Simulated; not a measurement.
# Structure of Hf₂Rh

Hf₂Rh, cubic, space group Fd3̄m (No. 227), a = 12.203 Å. This is the relaxed structure, by PBEsol.

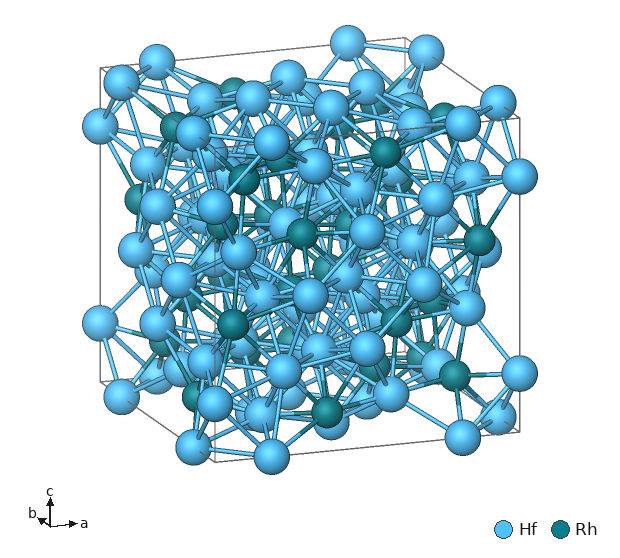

Thin lines mark the conventional cell.

Of the 64 Hf atoms in the cell, 16 have six Rh and six Hf neighbours, six at 2.74 Å and six at 3.15 Å, at the corners of a distorted icosahedron. The other 48 have ten Hf and four Rh neighbours, two at 2.69 Å and twelve at 3.13–3.24 Å. Each Rh has six Hf neighbours, 2.69–2.74 Å away.

With 32 formula units in a cell of 1817.3 Å³ the density is 13.45 g/cm³. The run says nothing on whether this crystal structure is the stable one.

Cost of the run (cell relaxation, PBEsol, Hf2Rh, 24 atoms, k-mesh 6×6×6, cutoff 420 eV): 72 s of wall time on 8 threads of AMD EPYC 9R45 (Zen 5), shared host.
